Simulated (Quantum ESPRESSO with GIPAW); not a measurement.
# ¹⁹F NMR spectrum of MgF₂, calculated

MgF₂ (space group Imma, No. 74). Shieldings were computed by the GIPAW method with PBEsol in Quantum ESPRESSO, after the atoms had been relaxed in the given cell. A straight line, fitted to 13 measured shifts of other solids with a scatter of 7.0 ppm, turns shielding into shift; the zero is CFCl₃. The spectrum is drawn from the tensors for spinning at 60 kHz in 18.8 T, with lines 2.0 ppm wide; couplings between nuclei are left out.

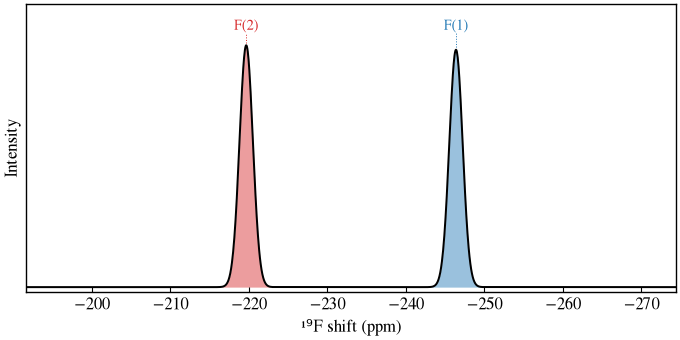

| site | neighbours | atoms in the computed cell | shift (ppm) |
| --- | --- | --- | --- |
| F(2) | three Mg at 2.01 Å | 2 | −219.7 |
| F(1) | two Mg at 1.89 Å | 2 | −246.4 |

The areas stand as 1 : 1, as the numbers of atoms on the sites do. The scale runs to the left, so the line farthest to the right belongs to the most shielded site, F(1). Spinning sidebands, none over 2 % of the strongest line, lie outside the window. This is not the usual form of MgF₂, which has the space group P4₂/mnm.

Measured cost of this study's runs, whether or not they are used above (PBEsol, MgF2, 6 atoms, k-mesh 5×5×5, cutoff 65 Ry), all on 4 MPI ranks of Arm Neoverse V1, shared host:

| program | run | wall time |
| --- | --- | --- |
| Quantum ESPRESSO's pw.x | SCF | 37 s |
| Quantum ESPRESSO's gipaw.x | NMR shieldings | 14 min |

Each time is that of one step. Some steps read the files of earlier runs, which need not all be listed here.

[This study's Quantum ESPRESSO runs used a patched development version (8.0dev).]
